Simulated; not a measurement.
# Bands by layer and vacuum level of monolayer CuSi2P3, part 3 of 4

How far below the vacuum do the levels of monolayer CuSi2P3 lie, and where along the normal do they sit?

DFT, PBEsol, plane-wave PAW, default files, scalar-relativistic (the session's first sound run).

So far, work function, upper face (eV): step 3 (relaxing the atoms) 4.45.

## (4) Bands by layer

The main run: bands along the zone's path, the projected DOS and the planar potential.

input.yaml

```yaml
crystal:
  lattice:
    - [3.63834, 0.0, 0.0]
    - [0.0, 6.441671686, 0.0]
    - [0.0, 0.0, 21.731289717]
  atoms:
    - { symbol: P, position: [0.5, 0.5542220994, 0.6508200581] }
    - { symbol: Cu, position: [0.5, 0.8833909722, 0.6313128795] }
    - { symbol: P, position: [0.0, 0.0613446408, 0.6233002126] }
    - { symbol: Si, position: [0.0, 0.4025865786, 0.6106665738] }
    - { symbol: Cu, position: [0.5, 0.528590349, 0.5376588132] }
    - { symbol: Si, position: [0.0, 0.0208032015, 0.5219654226] }
    - { symbol: P, position: [0.0, 0.6886499256, 0.4961456025] }
    - { symbol: P, position: [0.5, 0.2109014027, 0.4918658179] }
    - { symbol: Si, position: [0.0, 0.7068567447, 0.3938804272] }
    - { symbol: Si, position: [0.5, 0.2061907834, 0.3889088129] }
    - { symbol: P, position: [0.5, 0.8708456121, 0.3492079463] }
    - { symbol: P, position: [0.0, 0.378326844, 0.3479652414] }
kpoints:
  mp_grid: { grid: [10, 6, 1] }
scf:
  occupations: { method: fermi_dirac, width: 0.05 }
  n_extra_bands: 11
hamiltonian:
  xc: pbesol
  pseudopotentials: { kind: paw }
output:
  forces: true
  write_potential: true
  volumetric_format: []
  efg: { contact_densities: true }
  dos:
    projected: true
    de: 0.05
    e_range: [-30, 12]
    method: { smearing: { sigma: 0.15, scheme: gaussian } }
  eigenstates:
    kpoints:
      - [0.5, 0.0, 0.0]
      - [0.45833333, 0.0, 0.0]
      - [0.41666667, 0.0, 0.0]
      - [0.375, 0.0, 0.0]
      - [0.33333333, 0.0, 0.0]
      - [0.29166667, 0.0, 0.0]
      # [... 28 more points ...]
      - [0.5, 0.16666667, 0.0]
      - [0.5, 0.08333333, 0.0]
    e_range: [-8.0, 4.0]
    unfold:
      supercell_matrix: [[1, 0, 0], [0, 1, 0], [0, 0, 1]]
      layers:
        axis: 3
        edges: [0.161058, 0.437696, 0.469732, 0.530268, 0.562304, 0.838942]
efield:
  axis: 3
  dipole_correction: true
```

Started as:

```
$ dft run input.yaml --threads 4 --pin off --max-ram 8192MiB --backend cpu --events-out ev --progress --plain --runs-dir out
```

Numbers of over 12 decimals in the logs are rounded to 6 here.

Log:

```text
[...]
Crystal: 12 atoms, lattice volume = 509.316 Å³
Basis set: ecut = 420 eV, 9933 PW (Γ), exchange–correlation on 50×90×300 points (8 copies of the dense FFT grid, shifted against one another)
Bands: 53, of which v1, the nominal top of the filled ones, is band 42 counted from 1 (41 counted from 0)
Symmetry: 2 space group operations
[...]
k-points: 24 of 60 (time reversal used)
[...]
SCF iter   1: F=—  HF=-20104.705316 eV  |F-HF|=—  |Δ(HF+E_count)|=         —  Δρ=5.03e-3  dr2=2.33e-1  ethr=1.77e-3  p=0.016 e·Å  D=5.60e-3 V/Å  ΔV_dip=-0.12 eV  dr2_dipole=3.07e-2  V_vac-E_F(+/−)=4.67/4.80 eV  ⟨swp⟩=10.8  Hψ=7446  notcnv=0  defer=30
[...]
SCF iter   9: F=-20104.665538 eV  HF=-20104.665537 eV  |F-HF|=9.61e-7  |Δ(HF+E_count)|=   2.78e-6  Δρ=4.47e-6  dr2=7.04e-8  ethr=1.19e-10  p=0.043 e·Å  D=1.54e-2 V/Å  ΔV_dip=-0.34 eV  dr2_dipole=1.32e-9  V_vac-E_F(+/−)=4.48/4.82 eV  ⟨swp⟩=20.6  Hψ=12927  notcnv=0
SCF 1 converged in 9 iterations: F = -20104.665538 eV  dr2 = 7.04e-8
[...]
efield: sawtooth ramp at fractional position 0.9494 (kept from the solve that this one continues, or follows in the run), width 0.1000; the density the first Hamiltonian is built on has a dipole p = 0.043 e·Å; the dipole correction subtracts the counter field D = 1.54e-2 V/Å, which shifts the + side's vacuum level by -0.34 eV against the − side's; the planar-averaged density in the ramp window peaks in size at 4.0e-6 e/Å³
WARN: The input density's exchange-correlation potential varies sharply where the density is thin. Do not read a vacuum level from v_tot or v_xc, or from such a field of the output density. On a cell that repeats whose density bears no net charge and no dipole along the vacuum's axis use v_es (v_loc + v_h of the components); under efield.dipole_correction with no amplitude use v_es + v_field, which holds any external [...]
SCF converged after 9 iterations
Free energy (F): -20104.665538 eV
[...]
Internal energy: -20104.650343 eV  (E = F + TS)
E sigma→0 (E₀):  -20104.657940 eV
Entropy (-TS):   -0.015195 eV (-1.266 meV/atom)
Fermi energy:    0.853285 eV
Dipole field:    D = 0.015466 V/Å  (p = 0.043531 e·Å, saw-weighted, corrected)
Work function:   Φ+ = 4.4798 eV   Φ− = 4.8159 eV
[...]
--- Forces (eV/Å), atoms counted from 1 ---
  atom   1  P     -0.00000000     0.02775349     0.05570865
  atom   2  Cu     0.00000000    -0.02300000     0.07781729
  atom   3  P     -0.00000000     0.01640569     0.05505013
  atom   4  Si     0.00000000    -0.02284878     0.06739943
  atom   5  Cu    -0.00000000    -0.00026400     0.03228081
  atom   6  Si     0.00000000     0.00914476     0.02602373
  atom   7  P     -0.00000000     0.00746549    -0.01553139
  atom   8  P     -0.00000000    -0.00561743    -0.01299715
  atom   9  Si     0.00000000    -0.00737001    -0.05965980
  atom  10  Si     0.00000000    -0.00660929    -0.05853459
  atom  11  P     -0.00000000     0.00512054    -0.09247327
  atom  12  P     -0.00000000    -0.00016707    -0.07510449
  max |Σ_I F_I| component: 2.07e-5 eV/Å
--- PAW observables at the nuclei: V_zz in 10²¹ V/m², potentials from the cell's mean, atoms counted from 1 ---
  atom   1  P  V_zz =    -7.868027   η = 0.2707   by run symmetry: allowed
            electrostatic potential = -1486.467979 V   contact ρ = 15964.529200 e/Å³
  atom   2  Cu V_zz =    +8.272847   η = 0.3648   by run symmetry: allowed
            electrostatic potential = -3746.000751 V   contact ρ = 147263.266821 e/Å³
  atom   3  P  V_zz =    -6.570510   η = 0.3424   by run symmetry: allowed
            electrostatic potential = -1486.844798 V   contact ρ = 15962.215964 e/Å³
  atom   4  Si V_zz =    +3.831183   η = 0.0469   by run symmetry: allowed
            electrostatic potential = -1350.625490 V   contact ρ = 12762.940112 e/Å³
  atom   5  Cu V_zz =    -1.801329   η = 0.8327   by run symmetry: allowed
            electrostatic potential = -3745.167348 V   contact ρ = 147257.942852 e/Å³
  atom   6  Si V_zz =    -2.225940   η = 0.5651   by run symmetry: allowed
            electrostatic potential = -1350.804531 V   contact ρ = 12761.921094 e/Å³
  atom   7  P  V_zz =    -6.590587   η = 0.1733   by run symmetry: allowed
            electrostatic potential = -1486.565212 V   contact ρ = 15961.951620 e/Å³
  atom   8  P  V_zz =    -3.127595   η = 0.2691   by run symmetry: allowed
            electrostatic potential = -1486.070466 V   contact ρ = 15962.163300 e/Å³
  atom   9  Si V_zz =    -1.555245   η = 0.4003   by run symmetry: allowed
            electrostatic potential = -1350.286876 V   contact ρ = 12761.664911 e/Å³
  atom  10  Si V_zz =    -0.608867   η = 0.4311   by run symmetry: allowed
            electrostatic potential = -1350.233032 V   contact ρ = 12761.508454 e/Å³
  atom  11  P  V_zz =    -7.085884   η = 0.1656   by run symmetry: allowed
            electrostatic potential = -1486.167894 V   contact ρ = 15965.820404 e/Å³
  atom  12  P  V_zz =    -7.513824   η = 0.0450   by run symmetry: allowed
            electrostatic potential = -1486.141851 V   contact ρ = 15965.789062 e/Å³
--- Band table (eV; the first three rows and the last of 24) ---
  k-point 0: bands = [... 38 lower, -0.3185, -0.1128, 0.7684, 1.0792, 1.2766, 1.5899, 1.6058, 1.7475, ... 7 higher]
  k-point 1: bands = [... 38 lower, -0.6534, -0.2774, 0.6608, 1.1291, 1.1497, 1.5678, 1.7755, 2.0120, ... 7 higher]
  k-point 2: bands = [... 38 lower, -0.9634, -0.4745, 0.4864, 0.8841, 1.2239, 1.7467, 1.7752, 1.9936, ... 7 higher]
  k-point 23: bands = [... 38 lower, -1.2130, -1.0375, -0.6732, -0.1464, 0.5255, 1.0111, 1.0438, 2.0232, ... 7 higher]
```

The job ended after 51 s (4 threads of Arm Neoverse V2, shared host; peak memory 1.6 GiB; 3.3 min of CPU time).

Numbers from this step:

* free energy: -20104.6655 eV
* energy at zero smearing: -20104.6579 eV
* smearing term TS: 0.01519 eV
* Fermi energy: 0.8533 eV
* zero of energy: Fermi level
* share of occupied states in no projected shell: 0.014 of the occupied states in the window
* DOS at the Fermi level: 1.862 states/eV/cell
* work function, upper face: 4.480 eV
* work function, lower face: 4.816 eV

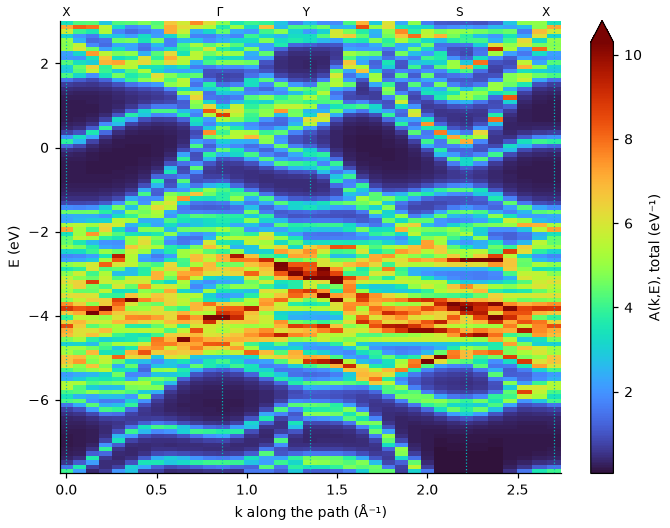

A(k,E), total over k along the path and E. Zero: Fermi level.

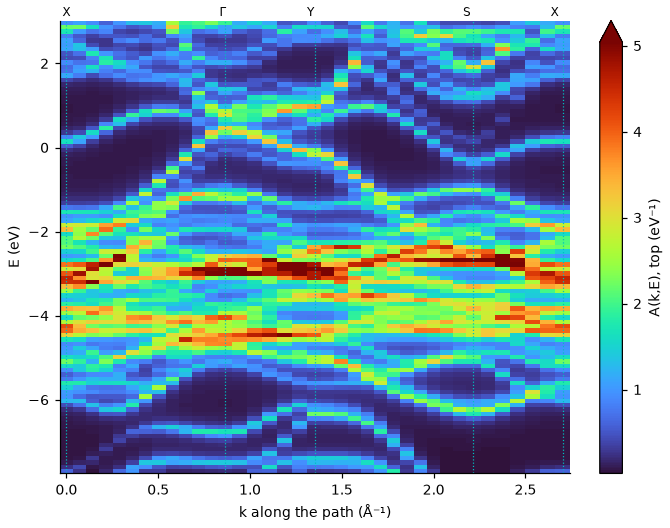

A(k,E), top over k along the path and E. Zero: Fermi level.

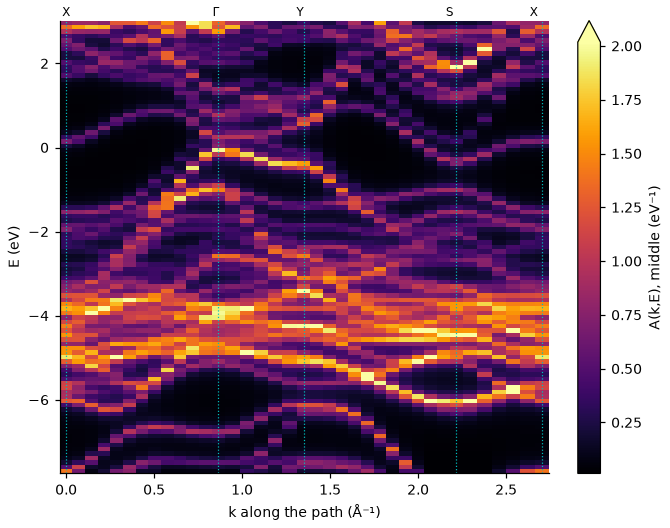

A(k,E), middle over k along the path and E. Zero: Fermi level.

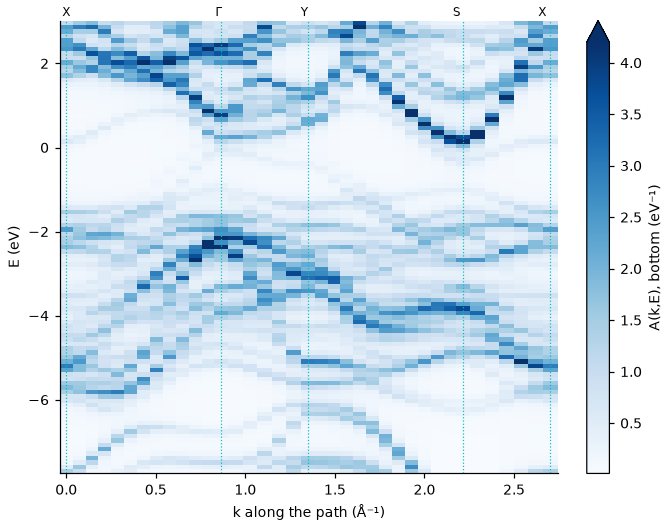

A(k,E), bottom over k along the path and E. Zero: Fermi level.

Peaks of A(k,E) at the labelled points: for each region the eleven nearest the zero at most, each over 6 % of that point's highest, and the highest may be left out; weight and spread sum the levels within three half widths or 0.3 eV, so near peaks share levels. Peaks of the spectral function, the first 40 of 175 rows:

```csv
point,weight on,E (eV),A (1/eV),weight near the peak,rms spread of levels (eV)
X,total,-2.8,5.127,2,0.119
X,total,-2.38,5.219,2,0.094
X,total,-2.2,5.443,3,0.186
X,total,-1.92,7.943,3,0.139
X,total,-1.52,4.457,1,0
X,total,0.16,4.072,1,0
X,total,1.74,4.518,2,0.132
X,total,2,4.732,2,0.132
X,total,2.38,5.426,2,0.077
X,total,2.52,5.599,3,0.183
X,total,2.82,8.396,3,0.129
X,top,-2.8,4.093,1.787,0.118
X,top,-2.38,2.321,0.885,0.093
X,top,-2.2,2.55,1.228,0.178
X,top,-1.9,3.964,0.996,0.024
X,top,-1.54,1.695,0.363,0
X,top,0.16,1.73,0.426,0
X,top,1.74,1.187,0.467,0.131
X,top,2,0.986,0.467,0.131
X,top,2.38,1.191,0.416,0.076
X,top,2.52,1.199,0.713,0.191
X,top,2.82,2.543,0.846,0.12
X,middle,-2.8,0.285,0.067,0.11
X,middle,-2.38,0.359,0.136,0.093
X,middle,-2.2,0.428,0.225,0.186
X,middle,-1.9,0.811,0.204,0.025
X,middle,-1.52,0.757,0.178,0
X,middle,0.16,0.72,0.178,0
X,middle,1.74,0.523,0.227,0.132
X,middle,2,0.538,0.227,0.132
X,middle,2.52,0.783,0.358,0.175
X,middle,2.84,1.487,0.713,0.134
X,bottom,-2.8,0.471,0.086,0.055
X,bottom,-2.38,1.936,0.718,0.093
X,bottom,-2.2,1.685,1.213,0.197
X,bottom,-1.94,2.45,0.892,0.131
X,bottom,-1.52,1.426,0.328,0
X,bottom,0.16,0.63,0.15,0
X,bottom,1.74,1.863,0.911,0.131
X,bottom,2,2.349,0.911,0.131
```

The DOS has structure finer than the step of the table below, so its rows give means over 1 eV, whole bins alone (the curve runs from -16.1 to 2.73 eV). Peaks (eV: height): total -11.0: 7.14, -7.5: 4.73, -3.7: 14.3; P 3p -7.5: 1.68, -5.1: 4.14, -4.4: 4.82, -1.9: 4.77; Cu 3d -3.7: 8.43, -3.1: 6.30; Si 3p -11.0: 1.89, -7.5: 0.764, -5.1: 2.28; P 3s -11.0: 4.76, -7.5: 0.834.

* holds the states left over by the projection beside any projected weight of its own. The DOS by E, zero at the Fermi level; means over each step; 7 of 8 lines; values in states/eV/cell:

| E (eV) | total | P 3p | Cu 3d | Si 3p | P 3s | Si 3s | Cu 4p* |
| --- | --- | --- | --- | --- | --- | --- | --- |
| -15 | 3.4e-4 | 1.4e-5 | 0 | 8.0e-6 | 1.5e-4 | 1.2e-4 | 0 |
| -14 | 0.974 | 0.0647 | 0.00251 | 0.0697 | 0.415 | 0.330 | 1.5e-4 |
| -13 | 2.65 | 0.228 | 0.0185 | 0.327 | 1.18 | 0.763 | 7.4e-4 |
| -12 | 4.08 | 0.263 | 0.0532 | 0.730 | 2.12 | 0.790 | 0.0117 |
| -11 | 4.29 | 0.0889 | 0.0778 | 1.10 | 2.75 | 0.121 | 0.0251 |
| -10 | 0.00201 | 2.8e-5 | 1.2e-5 | 5.7e-4 | 0.00137 | 8.5e-6 | 1.1e-5 |
| -9 | 1.15 | 0.423 | 0.0232 | 0.120 | 0.0998 | 0.462 | 0.0128 |
| -8 | 4.04 | 1.44 | 0.141 | 0.511 | 0.620 | 1.22 | 0.0413 |
| -7 | 2.20 | 0.839 | 0.136 | 0.356 | 0.348 | 0.406 | 0.0238 |
| -6 | 3.89 | 1.84 | 0.524 | 0.914 | 0.224 | 0.141 | 0.0454 |
| -5 | 8.88 | 3.62 | 2.73 | 1.84 | 0.243 | 0.166 | 0.0979 |
| -4 | 13.5 | 3.99 | 7.11 | 1.77 | 0.244 | 0.150 | 0.139 |
| -3 | 10.7 | 2.93 | 5.78 | 1.24 | 0.319 | 0.131 | 0.162 |
| -2 | 7.69 | 4.14 | 1.99 | 0.765 | 0.368 | 0.0814 | 0.231 |
| -1 | 3.20 | 2.00 | 0.653 | 0.186 | 0.142 | 0.0299 | 0.150 |
| 0 | 1.95 | 0.843 | 0.239 | 0.408 | 0.139 | 0.153 | 0.160 |
| 1 | 4.09 | 1.30 | 0.149 | 1.14 | 0.357 | 0.527 | 0.588 |
| 2 | 6.38 | 2.00 | 0.0854 | 1.78 | 0.428 | 0.731 | 1.23 |

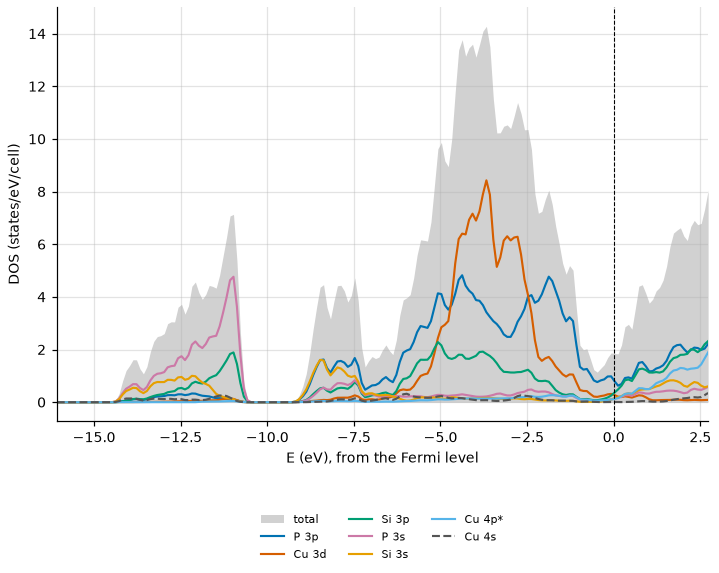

DOS against E.

This run's widths, added to any smearing of the DOS itself: Gaussian 0.35 eV, Lorentzian 0.05 eV plus 0.05 an eV of depth. The intensity by binding energy, zero at the Fermi level; values in % of the maximum within 13 eV:

| binding energy (eV) | 21.2 eV | 100 eV | 1486.7 eV | 2150 eV | 8047.8 eV |
| --- | --- | --- | --- | --- | --- |
| 0 | 9.50 | 5.03 | 5.82 | 6.82 | 4.31 |
| 2 | 62.7 | 41.0 | 43.5 | 48.0 | 25.0 |
| 4 | 99.5 | 95.4 | 97.3 | 97.7 | 30.1 |
| 6 | 29.5 | 14.5 | 20.5 | 25.6 | 21.2 |
| 8 | 20.8 | 8.41 | 26.3 | 40.4 | 47.6 |
| 10 | 1.96 | 1.71 | 7.15 | 11.5 | 14.8 |
| 12 | - | 7.66 | 39.5 | 64.8 | 85.6 |
| 14 | - | 2.15 | 12.1 | 20.0 | 26.9 |
| 16 | - | 0.299 | 1.27 | 2.05 | 2.65 |

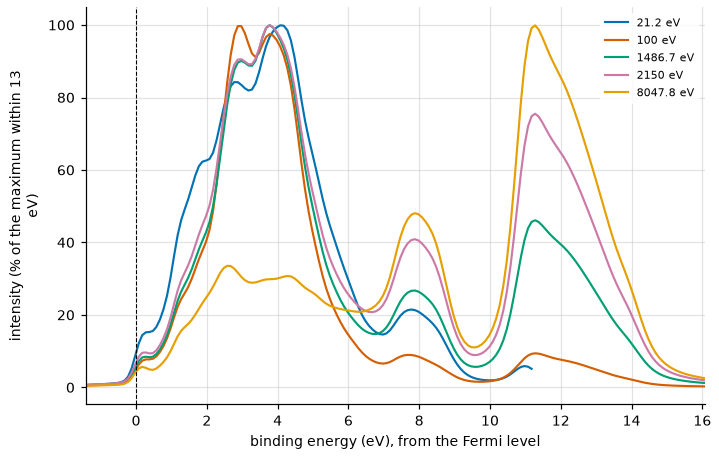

Intensity, plotted against binding energy.

Maxima picked by a test of local sharpness, so broad peaks and shoulders can be missing; peaks within 0.45 eV of a curve's cut are left out. Valence peaks, by row:

```csv
photon energy (eV),binding energy (eV),height (% of the maximum within 13 eV),main shell,its share (%)
21.2,7.8,21.5,P 3p,63.43
21.2,4.1,100,Cu 3d,49.48
21.2,2.8,84.38,Cu 3d,58.18
100,11.3,9.418,P 3s,64.64
100,7.7,8.984,Cu 3d,29.45
100,3.8,97.53,Cu 3d,89.32
100,2.9,100,Cu 3d,92.04
1487,11.25,46.15,P 3s,85.3
1487,7.85,26.77,Si 3s,40.37
1487,3.75,100,Cu 3d,83.6
1487,2.95,90.15,Cu 3d,82.98
2150,11.25,75.57,P 3s,87.06
2150,7.85,40.91,Si 3s,43.72
2150,3.75,100,Cu 3d,78.22
2150,2.95,90.66,Cu 3d,76.42
8048,11.25,100,P 3s,88.78
8048,7.9,48.09,Si 3s,48.73
8048,4.3,30.76,P 3s,32.09
8048,2.6,33.63,P 3s,40.84
8048,0.2,5.68,P 3s,46.5
```

From the Fermi level. Planar mean, electrostatic potential against z:

```csv
z (Å),"planar mean, electrostatic potential (eV)"
0,4.65
2,4.82
4,4.81
6,4.36
8,-12.4
10,-0.895
12,-4.69
14,-12.2
16,4.37
18,4.48
20,4.48
```

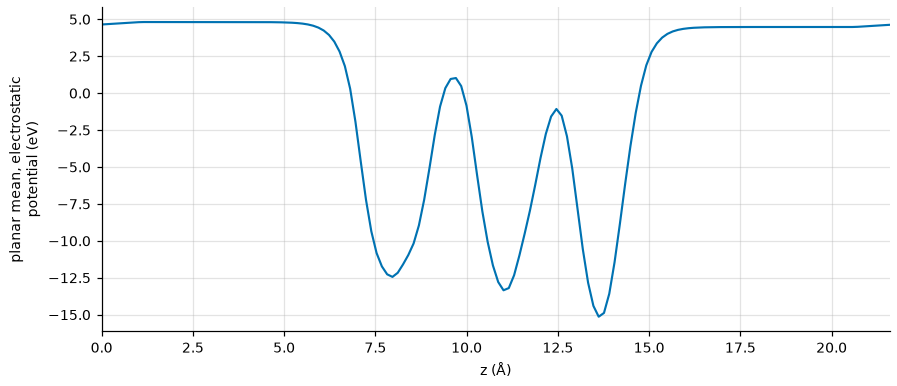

Planar mean, electrostatic potential, plotted against z.

The intensity has structure finer than the step of the table below, so its rows give means over 2 eV, whole bins alone (the curve runs from -16.1 to 1.43 eV). Peaks (eV: height): P K-beta -4.3: 100.0, -2.0: 99.2; P K-beta, E along x -4.3: 108; P K-beta, E along y -4.5: 107; P K-beta, E along z -2.0: 170; P L2,3 -11.3: 99.8, -7.8: 24.1.

Shapes are the site's partial DOS without matrix elements, which overweights lines from ligand s bands. The intensity by emission energy less the core level's binding energy, zero at the Fermi level; means over each step; 7 of 11 lines; values in % of the unpolarised maximum:

```csv
emission energy less the core level's binding energy (eV),P K-beta,"P K-beta, E along x","P K-beta, E along y","P K-beta, E along z","P L2,3",Cu L-alpha,Si K-beta
-14,3.24,2.83,3.06,3.84,21.0,0.569,10.1
-12,6.26,6.04,5.93,6.82,76.2,1.37,38.2
-10,7.09,8.00,7.55,5.73,27.7,1.65,21.4
-8,28.7,29.6,33.0,23.4,18.7,4.39,26.5
-6,55.3,57.9,64.3,43.6,10.9,20.4,61.0
-4,92.9,99.3,96.3,83.2,11.1,85.9,94.3
-2,88.2,66.3,69.1,129,13.1,46.9,47.7
0,23.1,31.4,17.6,20.0,2.10,7.27,8.84
```

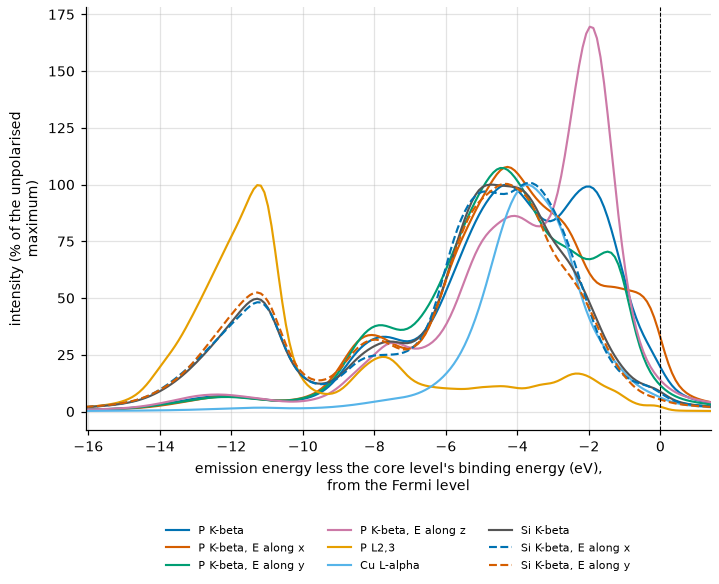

Intensity, plotted against emission energy less the core level's binding energy.

Sums over each group's atoms; left-over states aren't shared out by site. Site centres, by row:

```csv
group,element,shell,occupied states,centre of occupied part (eV),centre up to the window's top (eV)
layer 1,P,3s,3.051,-9.832,-8.947
layer 1,P,3p,7.556,-4.014,-3.188
layer 1,Cu,4s,0.7055,-6.602,-5.725
layer 1,Cu,3d,9.719,-3.283,-3.222
layer 1,Si,3s,1.244,-8.926,-6.647
layer 1,Si,3p,2.561,-5.829,-3.861
layer 2,Cu,4s,0.6694,-7.809,-5.846
layer 2,Cu,3d,9.657,-4.054,-3.936
layer 2,Si,3s,1.184,-9.315,-6.851
layer 2,Si,3p,2.512,-6.254,-4.247
layer 3,P,3s,2.963,-10.19,-8.875
layer 3,P,3p,7.569,-4.469,-3.637
other layers,Si,3s,2.389,-9.541,-6.594
other layers,Si,3p,4.939,-6.149,-3.828
other layers,P,3s,3.092,-9.826,-8.5
other layers,P,3p,7.18,-4.067,-2.935
```

[end of part 3 of 4]

[Logs are printed without paths, hosts, clocks, repeated set-up lines and the standing remarks that a program may print on its own settings, such as how far it seeks lower states.]

[Hosts, paths, dates, database ids (printed as entryN), source tags and the programs' standing remarks are cut or masked in the printed files.]

[Maps of the electrostatic potential energy from the program leave out the sawtooth potential of an applied field or a dipole correction, so their vacuum need not be flat; work functions include it.]
